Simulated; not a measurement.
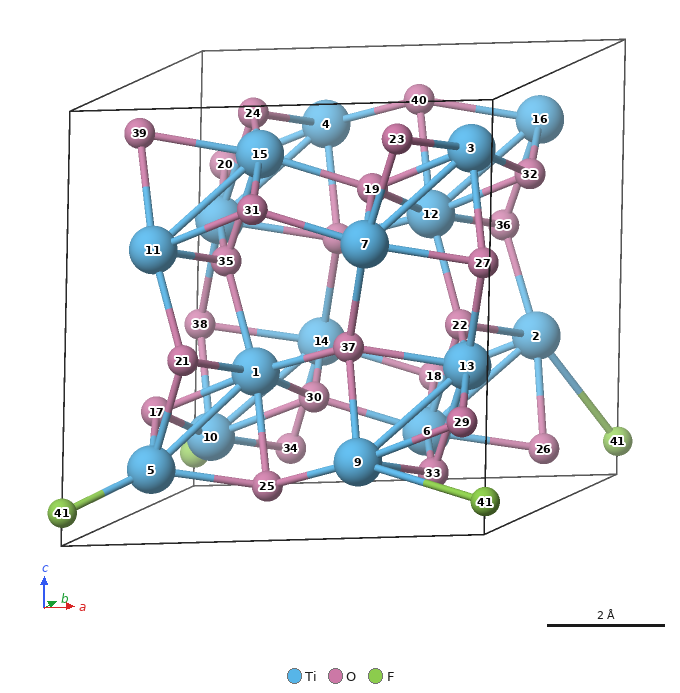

The structure as given in the input (ball-and-stick view of the cell of the calculation, seen slightly off an axis; atoms are numbered from 1 in the order of the input). An atom can appear more than once, as a periodic image.

**Ti16O24F: geometry relaxation (part 1 of 4)**

- system: Ti16O24F (defect cell, 41 atoms in the cell)
- method: DFT PBE, scalar-relativistic, plane waves, PAW, spin-polarised

The structure derives from a Materials Project entry. Figures and captions count atoms from 1; the log counts them from 0 in places.

## The input
```yaml
crystal:
  lattice:
    - [-5.106831, -2.94843, 4.592336]
    - [5.106831, -2.94843, 4.592336]
    - [0.0, 5.89686, 4.592336]
  atoms:
    - { symbol: Ti, position: [0.344537, 0.344537, 0.344537] }
    - { symbol: Ti, position: [0.852618355, 0.8418085204, 0.3446411642] }
    - { symbol: Ti, position: [0.844537, 0.344537, 0.844537] }
    - { symbol: Ti, position: [0.344537, 0.844537, 0.844537] }
    - { symbol: Ti, position: [0.1614627352, 0.1542809355, 0.1506145526], spin: 0.5 }
    - { symbol: Ti, position: [0.655463, 0.655463, 0.155463] }
    - { symbol: Ti, position: [0.655463, 0.155463, 0.655463] }
    - { symbol: Ti, position: [0.155463, 0.655463, 0.655463] }
    - { symbol: Ti, position: [0.6515585672, 0.1499789177, 0.1551699258] }
    - { symbol: Ti, position: [0.1480416987, 0.6462381492, 0.1586163199] }
    - { symbol: Ti, position: [0.155463, 0.155463, 0.655463] }
    - { symbol: Ti, position: [0.655463, 0.655463, 0.655463] }
    - { symbol: Ti, position: [0.844537, 0.344537, 0.344537] }
    - { symbol: Ti, position: [0.344537, 0.844537, 0.344537] }
    - { symbol: Ti, position: [0.344537, 0.344537, 0.844537] }
    - { symbol: Ti, position: [0.8496150739, 0.8453858833, 0.8413209659] }
    - { symbol: O, position: [0.092803, 0.407197, 0.25] }
    - { symbol: O, position: [0.592803, 0.907197, 0.25] }
    - { symbol: O, position: [0.592803, 0.407197, 0.75] }
    - { symbol: O, position: [0.0883835141, 0.9061729311, 0.7498052701] }
    - { symbol: O, position: [0.25, 0.092803, 0.407197] }
    - { symbol: O, position: [0.75, 0.592803, 0.407197] }
    - { symbol: O, position: [0.7468199643, 0.0924276223, 0.9034349142] }
    - { symbol: O, position: [0.25, 0.592803, 0.907197] }
    - { symbol: O, position: [0.407197, 0.25, 0.092803] }
    - { symbol: O, position: [0.9032419256, 0.7529086557, 0.0958005094], spin: 0.5 }
    - { symbol: O, position: [0.907197, 0.25, 0.592803] }
    - { symbol: O, position: [0.407197, 0.75, 0.592803] }
    - { symbol: O, position: [0.9149095177, 0.0872404055, 0.2493946499], spin: 0.5 }
    - { symbol: O, position: [0.407197, 0.592803, 0.25] }
    - { symbol: O, position: [0.407197, 0.092803, 0.75] }
    - { symbol: O, position: [0.907197, 0.592803, 0.75] }
    - { symbol: O, position: [0.75, 0.407197, 0.092803] }
    - { symbol: O, position: [0.2568811499, 0.9065904163, 0.0925587648], spin: 0.5 }
    - { symbol: O, position: [0.25, 0.407197, 0.592803] }
    - { symbol: O, position: [0.75, 0.907197, 0.592803] }
    - { symbol: O, position: [0.592803, 0.25, 0.407197] }
    - { symbol: O, position: [0.0859546503, 0.7469668945, 0.4044037804] }
    - { symbol: O, position: [0.0882521412, 0.2514122998, 0.9119164149] }
    - { symbol: O, position: [0.592803, 0.75, 0.907197] }
    - { symbol: F, position: [0.0008504756, 0.0007805467, 0.0757961998], spin: 0.5 }
magnetization:
  spin_polarized: true
basis:
  ecutwfc: 420
  fft_grid_basis: typed
kpoints:
  mp_grid: { grid: [3, 3, 3] }
hamiltonian:
  xc: pbe
  pseudopotentials: { kind: paw }
scf:
  occupations: { method: gaussian, width: 0.05 }
output:
  forces: true
  stress: false
  eigenvalues: false
  bader: false
  write_density: false
  volumetric_format: npy
  populations: true
relax:
  adjacent_minimum: "off"
  max_steps: 30
  f_tol: 0.05
```

Run on 4 threads of Arm Neoverse V1, 24 GiB of memory available, shared host.

Launched with:
```bash
dft run input.yaml --threads 4 --pin off --max-ram 10240MiB --backend cpu --events-out ev --progress --plain --runs-dir out
```

## Output
```
settings of this run that can trade accuracy for cost: output.eigenvalues: false. Do not mix this run's numbers with those of runs without the same settings; the input reference describes each key
Engine: dft, aarch64-unknown-linux-gnu
Pseudopotentials: kind: paw
Pseudopotential: Ti, paw, valence charge 12, recommended cutoff 420 eV (normal), Ti.paw
Pseudopotential: O, paw, valence charge 6, recommended cutoff 420 eV (normal), O.paw
Pseudopotential: F, paw, valence charge 7, recommended cutoff 420 eV (normal), F.paw
Functional definition: PBE
  parameter kappa = 0.804
  parameter beta = 0.06672455060314922
  exchange = pbe_x(kappa = kappa, mu = beta*pi^2/3)
  correlation = pbe_c(beta = beta)
Crystal: 41 atoms, lattice volume = 414.885 Å³
Basis set: ecut = 420 eV, 8121 PW (Γ), exchange–correlation on 100×100×100 points (8 copies of the dense FFT grid, shifted against one another)
Bands: 214, of which v1, the nominal top of the filled ones, is band 172 counted from 1 (171 counted from 0)
Symmetry: 1 space group operations
Space group: P1 (ITA 1), of the structure as read, at distance tolerance 7.5e-5 Å
Magnetic group: BNS 1.1 (UNI 1), of the structure as read, at distance tolerance 7.5e-5 Å
k-points: 14 of 27 (time reversal used)
Non-local potential: Ti, projectors of the file, l = 0: 3, l = 1: 2, l = 2: 3, l = 3: 1
Non-local potential: O, projectors of the file, l = 0: 2, l = 1: 2, l = 2: 1
Non-local potential: F, projectors of the file, l = 0: 2, l = 1: 2, l = 2: 1
PAW form: soft (Blöchl's): semilocal exchange-correlation on the pseudo side does not see the compensation charge
PAW one-centre angular grid: Ti, 590 points (default); XC on 64 Gauss nodes
PAW one-centre angular grid: O, 110 points (default); XC on 64 Gauss nodes
PAW one-centre angular grid: F, 110 points (default); XC on 64 Gauss nodes
Initial density: superposition of atomic densities (chi_scale 0.1, normalization cell, long waves kept (reshape's long-wave potential 0.43 eV rms))
Starting moments: Σ|m| = 2.5 μB on 5 of 41 sites
Initial wavefunctions: pseudopotential atomic-orbital guess
Functional: x = pbe(κ = 0.804, μ = 0.2195149727645171), c = pbe(β = 0.06672455060314922)
SCF iter   1: F=—  HF=-54451.933062 eV  |F-HF|=—  |Δ(HF+E_count)|=         —  Δρ=1.13e-1 (↑1.13e-1 ↓9.70e-2)  dr2=3.66e2  dr2_m=6.08e-1  M=0.452 μB ∫|m|=0.979 μB  β_m=0.30  ethr=3.10e-3  ⟨swp⟩=6.0  Hψ=22360  notcnv=0
Mixer restart at iter 1: flushing history
preconditioner: auto → Kerker (q_TF=auto, 2.643 Å⁻¹)  [metal: Δε(μ)=0.003 eV  Ē_g=9.359 eV  σ=0.050 eV  W_gap=0.03  n_scr=134 (ndim 8)  ℏωp=26.7 eV  f_vac=0.000  D(μ)=34.02/eV (n_scr^D=406)]
spin=Collinear: Kerker preconditioning applied to the charge; magnetization (m = ρ↑ − ρ↓) channel mixes plain (no charge-response kernel on spin).
SCF iter   2: F=—  HF=-54469.530329 eV  |F-HF|=—  |Δ(HF+E_count)|=    1.76e1  Δρ=4.20e-2 (↑4.20e-2 ↓3.71e-2)  dr2=5.17e1  dr2_m=2.84e-1  M=0.464 μB ∫|m|=0.873 μB  β_m=0.32  ethr=3.10e-3  ⟨swp⟩=7.0  Hψ=20866  notcnv=0  defer=780
SCF iter   3: F=—  HF=-54465.175987 eV  |F-HF|=—  |Δ(HF+E_count)|=    4.35e0  Δρ=2.86e-2 (↑2.71e-2 ↓2.86e-2)  dr2=3.10e1  dr2_m=1.76e-1  M=0.699 μB ∫|m|=0.884 μB  β_m=0.34  ethr=3.10e-3  ⟨swp⟩=6.0  Hψ=12784  notcnv=0  defer=853
SCF iter   4: F=—  HF=-54466.012540 eV  |F-HF|=—  |Δ(HF+E_count)|=   8.37e-1  Δρ=1.96e-2 (↑1.87e-2 ↓1.96e-2)  dr2=7.83e0  dr2_m=1.06e-1  M=0.638 μB ∫|m|=0.873 μB  β_m=0.47  ethr=3.10e-3  ⟨swp⟩=3.4  Hψ=9859  notcnv=0  defer=883
SCF iter   5: F=—  HF=-54469.839357 eV  |F-HF|=—  |Δ(HF+E_count)|=    3.83e0  Δρ=1.61e-2 (↑1.23e-2 ↓1.61e-2)  dr2=3.78e0  dr2_m=4.94e-2  M=0.180 μB ∫|m|=0.564 μB  β_m=0.49  ethr=2.28e-3  ⟨swp⟩=2.9  Hψ=9873  notcnv=0  defer=886
SCF iter   6: F=—  HF=-54470.557347 eV  |F-HF|=—  |Δ(HF+E_count)|=   7.18e-1  Δρ=1.19e-2 (↑8.32e-3 ↓1.19e-2)  dr2=2.26e0  dr2_m=5.51e-2  M=0.087 μB ∫|m|=0.431 μB  β_m=0.46  ethr=1.10e-3  ⟨swp⟩=4.0  Hψ=10113  notcnv=0  defer=885
SCF iter   7: F=—  HF=-54470.667404 eV  |F-HF|=—  |Δ(HF+E_count)|=         —  Δρ=5.77e-3 (↑4.28e-3 ↓5.77e-3)  dr2=3.25e-1  dr2_m=3.87e-2  M=0.012 μB ∫|m|=0.277 μB  β_m=0.46  ethr=6.59e-4  ⟨swp⟩=3.9  Hψ=10200  notcnv=0  defer=898
Mixer restart at iter 7: flushing history
SCF iter   8: F=—  HF=-54470.691725 eV  |F-HF|=—  |Δ(HF+E_count)|=   2.43e-2  Δρ=3.86e-3 (↑3.34e-3 ↓3.86e-3)  dr2=2.18e-1  dr2_m=1.71e-2  M=0.005 μB ∫|m|=0.226 μB  β_m=0.66  ethr=9.47e-5  ⟨swp⟩=3.5  Hψ=9521  notcnv=0  defer=887
SCF iter   9: F=—  HF=-54470.705944 eV  |F-HF|=—  |Δ(HF+E_count)|=   1.42e-2  Δρ=3.41e-3 (↑3.41e-3 ↓3.40e-3)  dr2=3.04e-1  dr2_m=5.41e-3  M=-0.001 μB ∫|m|=0.169 μB  β_m=0.66  ethr=6.37e-5  ⟨swp⟩=2.7  Hψ=9224  notcnv=0  defer=881
SCF iter  10: F=—  HF=-54470.692615 eV  |F-HF|=—  |Δ(HF+E_count)|=   1.33e-2  Δρ=1.03e-3 (↑1.03e-3 ↓9.47e-4)  dr2=2.94e-2  dr2_m=1.90e-4  M=-0.006 μB ∫|m|=0.084 μB  β_m=0.71  ethr=6.37e-5  ⟨swp⟩=2.4  Hψ=9290  notcnv=0  defer=877
SCF iter  11: F=—  HF=-54470.695344 eV  |F-HF|=—  |Δ(HF+E_count)|=   2.73e-3  Δρ=1.01e-3 (↑1.00e-3 ↓1.01e-3)  dr2=3.41e-2  dr2_m=8.21e-5  M=-0.004 μB ∫|m|=0.061 μB  β_m=0.71  ethr=8.56e-6  ⟨swp⟩=2.1  Hψ=8079  notcnv=0  defer=877
SCF iter  12: F=—  HF=-54470.694375 eV  |F-HF|=—  |Δ(HF+E_count)|=   9.69e-4  Δρ=4.16e-4 (↑4.16e-4 ↓4.13e-4)  dr2=5.02e-3  dr2_m=2.47e-5  M=-0.002 μB ∫|m|=0.038 μB  β_m=0.69  ethr=8.56e-6  ⟨swp⟩=2.2  Hψ=6381  notcnv=0  defer=877
SCF iter  13: F=—  HF=-54470.694366 eV  |F-HF|=—  |Δ(HF+E_count)|=   9.06e-6  Δρ=3.70e-4 (↑3.46e-4 ↓3.70e-4)  dr2=3.80e-3  dr2_m=1.11e-5  M=-0.001 μB ∫|m|=0.024 μB  β_m=0.63  ethr=1.46e-6  ⟨swp⟩=2.6  Hψ=8385  notcnv=0  defer=877
SCF iter  14: F=—  HF=-54470.694411 eV  |F-HF|=—  |Δ(HF+E_count)|=   4.43e-5  Δρ=1.86e-4 (↑1.77e-4 ↓1.86e-4)  dr2=7.17e-4  dr2_m=4.78e-6  M=-0.000 μB ∫|m|=0.018 μB  β_m=0.66  ethr=1.11e-6  ⟨swp⟩=2.0  Hψ=6321  notcnv=0  defer=877
SCF iter  15: F=—  HF=-54470.694525 eV  |F-HF|=—  |Δ(HF+E_count)|=   1.15e-4  Δρ=1.17e-4 (↑1.17e-4 ↓1.15e-4)  dr2=3.66e-4  dr2_m=2.32e-6  M=-0.000 μB ∫|m|=0.013 μB  β_m=0.57  ethr=2.09e-7  ⟨swp⟩=2.7  Hψ=9075  notcnv=0  defer=877
SCF iter  16: F=—  HF=-54470.694532 eV  |F-HF|=—  |Δ(HF+E_count)|=   6.20e-6  Δρ=6.91e-5 (↑6.79e-5 ↓6.91e-5)  dr2=1.47e-4  dr2_m=1.39e-6  M=0.000 μB ∫|m|=0.010 μB  β_m=0.53  ethr=1.07e-7  ⟨swp⟩=2.0  Hψ=8308  notcnv=0  defer=877
SCF iter  17: F=—  HF=-54470.694535 eV  |F-HF|=—  |Δ(HF+E_count)|=   3.88e-6  Δρ=4.25e-5 (↑4.06e-5 ↓4.25e-5)  dr2=5.50e-5  dr2_m=7.61e-7  M=0.000 μB ∫|m|=0.007 μB  β_m=0.63  ethr=1.82e-8  ⟨swp⟩=3.2  Hψ=14593  notcnv=0
SCF iter  18: F=—  HF=-54470.694537 eV  |F-HF|=—  |Δ(HF+E_count)|=   1.57e-6  Δρ=3.51e-5 (↑3.45e-5 ↓3.51e-5)  dr2=4.34e-5  dr2_m=3.32e-7  M=0.000 μB ∫|m|=0.005 μB  β_m=0.57  ethr=1.60e-8  ⟨swp⟩=4.2  Hψ=13439  notcnv=0
SCF iter  19: F=-54470.694529 eV  HF=-54470.694536 eV  |F-HF|=6.64e-6  |Δ(HF+E_count)|=   1.46e-6  Δρ=1.96e-5 (↑1.73e-5 ↓1.96e-5)  dr2=9.57e-6  dr2_m=1.58e-7  M=0.000 μB ∫|m|=0.003 μB  ethr=1.26e-8  ⟨swp⟩=3.9  Hψ=11221  notcnv=0
WARN: the starting moments were not kept: the SCF closed with an absolute magnetisation of 3.4e-3 μB, where they sum to 2.5 μB in size (5 sites). That is at most 0.1 of that sum. Measured as dr2_m measures the in/out step, that magnetisation stands 8.5e-7 eV from none, at or under the dr2_threshold of 6.3e-5 eV: it is no larger than a step whose dr2_m would equal this threshold. The system may hold no moment; this SCF shows only that its start led to no more than that. To try another start: raise the starting moments (crystal.atoms[].spin, magnetization.per_species, magnetization.initial_magnetization, or on a non-collinear deck that types none of these the spinor_matrix: blocks that start its atoms; where the total moment is fixed, keep their sum and leave initial_magnetization as it is; typed ones take the place of any that the run laid by itself, positive ones on a crystal's lanthanoids without a Hubbard term where scf.initial_density.shell_occupations: [] is typed) or, if the notice of its spin-set hold's release reads "site moments contracting" or "site moments show no strong build", lengthen the hold (scf.mixing.spin_hold: { on: { confirm: 4 } }). Each may lead to a state that holds a moment. A second SCF, from the converged charge density, with the starting moments and any scf.initial_density.shell_occupations laid on it anew, would have followed, and was not run: the deck does not ask for one (magnetization.retry_lost_moments is false, the default). To let it run, set magnetization.retry_lost_moments: true and run the deck again, where that key's refused combinations let it; where memory then withholds it, that run's warning says so.
SCF 1 converged in 19 iterations: F = -54470.694529 eV  dr2 = 9.57e-6
  greatest PAW one-centre occupation: 0.999 electrons in one spin orbital (limit 2), on the Ti atom at site 4 (counted from 0), in its partial waves of l = 0
relax step   1: F+E_penalty+E_count = -54470.69452896 eV  Δ(F+E_penalty+E_count) = +0.000e0 eV  max|allowed force component| = 9.054e0 eV/Å  Δτ_max = 0.0000 Å  (19 SCF iters, dr2 threshold 6.25e-5 eV, accepted)
Initial density: handed on by an earlier stage of this run
Starting moments: Σ|m| = 2.5 μB on 5 of 41 sites; this step starts from the density that it was given
Initial wavefunctions: those handed on with the density
iter 1 solved again at ethr=5.67e-4 eV; its pass at ethr=3.10e-3 eV (dr2=1.94e0 eV) is discarded
SCF iter   1: F=—  HF=-54474.853784 eV  |F-HF|=—  |Δ(HF+E_count)|=         —  Δρ=1.08e-2 (↑1.08e-2 ↓9.34e-3)  dr2=1.95e0  dr2_m=1.04e-1  M=-0.000 μB ∫|m|=0.105 μB  β_m=0.30  ethr=5.67e-4  ⟨swp⟩=1.3  Hψ=23388  notcnv=0  defer=820
preconditioner: auto → Resta (q_TF=auto, 2.643 Å⁻¹)  ε∞=8.1  [insulator: Δε(μ)=0.068 eV  Ē_g=10.031 eV  σ=0.050 eV  W_gap=0.66  n_scr=134 (ndim 8)  ℏωp=26.7 eV  f_vac=0.015  D(μ)=6.62/eV (n_scr^D=32)  ε∞_Penn≈8.1]
spin=Collinear: Resta preconditioning applied to the charge; magnetization (m = ρ↑ − ρ↓) channel mixes plain (no charge-response kernel on spin).
SCF iter   2: F=—  HF=-54474.859416 eV  |F-HF|=—  |Δ(HF+E_count)|=   5.63e-3  Δρ=7.63e-3 (↑7.63e-3 ↓6.30e-3)  dr2=6.70e-1  dr2_m=5.61e-2  M=0.000 μB ∫|m|=0.079 μB  β_m=0.35  ethr=5.67e-4  ⟨swp⟩=2.0  Hψ=8474  notcnv=0  defer=870
SCF iter   3: F=—  HF=-54474.853300 eV  |F-HF|=—  |Δ(HF+E_count)|=   6.12e-3  Δρ=5.35e-3 (↑5.35e-3 ↓4.31e-3)  dr2=4.12e-1  dr2_m=2.79e-2  M=0.000 μB ∫|m|=0.058 μB  β_m=0.43  ethr=1.95e-4  ⟨swp⟩=2.2  Hψ=7942  notcnv=0  defer=857
SCF iter   4: F=—  HF=-54474.830597 eV  |F-HF|=—  |Δ(HF+E_count)|=   2.27e-2  Δρ=2.27e-3 (↑2.27e-3 ↓2.08e-3)  dr2=9.27e-2  dr2_m=2.44e-3  M=0.000 μB ∫|m|=0.020 μB  β_m=0.49  ethr=1.20e-4  ⟨swp⟩=2.0  Hψ=10679  notcnv=0  defer=857
SCF iter   5: F=—  HF=-54474.840407 eV  |F-HF|=—  |Δ(HF+E_count)|=   9.81e-3  Δρ=2.22e-3 (↑2.22e-3 ↓2.21e-3)  dr2=1.67e-1  dr2_m=2.14e-4  M=0.000 μB ∫|m|=0.009 μB  β_m=0.49  ethr=2.70e-5  ⟨swp⟩=2.1  Hψ=10518  notcnv=0  defer=854
SCF iter   6: F=—  HF=-54474.831480 eV  |F-HF|=—  |Δ(HF+E_count)|=   8.93e-3  Δρ=4.82e-4 (↑4.82e-4 ↓4.60e-4)  dr2=3.86e-3  dr2_m=1.42e-5  M=-0.000 μB ∫|m|=0.004 μB  β_m=0.56  ethr=2.70e-5  ⟨swp⟩=2.0  Hψ=6519  notcnv=0  defer=854
SCF iter   7: F=—  HF=-54474.833008 eV  |F-HF|=—  |Δ(HF+E_count)|=   1.53e-3  Δρ=5.09e-4 (↑5.09e-4 ↓5.00e-4)  dr2=7.53e-3  dr2_m=9.82e-6  M=-0.000 μB ∫|m|=0.003 μB  β_m=0.56  ethr=1.13e-6  ⟨swp⟩=2.0  Hψ=10352  notcnv=0  defer=854
SCF iter   8: F=—  HF=-54474.833041 eV  |F-HF|=—  |Δ(HF+E_count)|=   3.34e-5  Δρ=2.00e-4 (↑2.00e-4 ↓1.92e-4)  dr2=8.51e-4  dr2_m=4.01e-6  M=-0.000 μB ∫|m|=0.002 μB  β_m=0.53  ethr=1.13e-6  ⟨swp⟩=2.0  Hψ=7082  notcnv=0  defer=854
SCF iter   9: F=—  HF=-54474.833215 eV  |F-HF|=—  |Δ(HF+E_count)|=   1.74e-4  Δρ=1.06e-4 (↑1.06e-4 ↓1.05e-4)  dr2=3.32e-4  dr2_m=5.89e-7  M=-0.000 μB ∫|m|=0.002 μB  β_m=0.52  ethr=2.48e-7  ⟨swp⟩=2.1  Hψ=8940  notcnv=0  defer=854
SCF iter  10: F=—  HF=-54474.833229 eV  |F-HF|=—  |Δ(HF+E_count)|=   1.39e-5  Δρ=8.09e-5 (↑8.08e-5 ↓8.09e-5)  dr2=1.90e-4  dr2_m=1.18e-7  M=-0.000 μB ∫|m|=0.001 μB  β_m=0.46  ethr=9.68e-8  ⟨swp⟩=2.2  Hψ=7209  notcnv=0  defer=854
SCF iter  11: F=-54474.833188 eV  HF=-54474.833223 eV  |F-HF|=3.53e-5  |Δ(HF+E_count)|=   6.07e-6  Δρ=4.21e-5 (↑4.19e-5 ↓4.21e-5)  dr2=4.70e-5  dr2_m=3.39e-8  M=-0.000 μB ∫|m|=0.001 μB  ethr=2.92e-8  ⟨swp⟩=1.9  Hψ=13095  notcnv=0
the starting moments were not kept: the SCF closed with an absolute magnetisation of 1.0e-3 μB, where they sum to 2.5 μB in size (5 sites). That is at most 0.1 of that sum. Measured as dr2_m measures the in/out step, that magnetisation stands 6.2e-8 eV from none, at or under the dr2_threshold of 1.0e-4 eV: it is no larger than a step whose dr2_m would equal this threshold.
SCF 2 converged in 11 iterations: F = -54474.833188 eV  dr2 = 4.70e-5
[... from here on the iterations of each SCF are left out, up to the last one ...]
relax step   2: F+E_penalty+E_count = -54474.83318769 eV  Δ(F+E_penalty+E_count) = -4.139e0 eV  max|allowed force component| = 3.872e0 eV/Å  Δτ_max = 0.1893 Å  (11 SCF iters, dr2 threshold 1.00e-4 eV, accepted)
preconditioner: auto → Resta (q_TF=auto, 2.643 Å⁻¹)  ε∞=8.1  [insulator: Δε(μ)=0.055 eV  Ē_g=10.012 eV  σ=0.050 eV  W_gap=0.56  n_scr=134 (ndim 8)  ℏωp=26.7 eV  f_vac=0.014  D(μ)=9.65/eV (n_scr^D=62)  ε∞_Penn≈8.1]
spin=Collinear: Resta preconditioning applied to the charge; magnetization (m = ρ↑ − ρ↓) channel mixes plain (no charge-response kernel on spin).
the starting moments were not kept: the SCF closed with an absolute magnetisation of 3.2e-3 μB, where they sum to 2.5 μB in size (5 sites). That is at most 0.1 of that sum. Measured as dr2_m measures the in/out step, that magnetisation stands 8.7e-7 eV from none, at or under the dr2_threshold of 1.0e-4 eV: it is no larger than a step whose dr2_m would equal this threshold.
SCF 3 converged in 12 iterations: F = -54476.221995 eV  dr2 = 6.51e-6
```
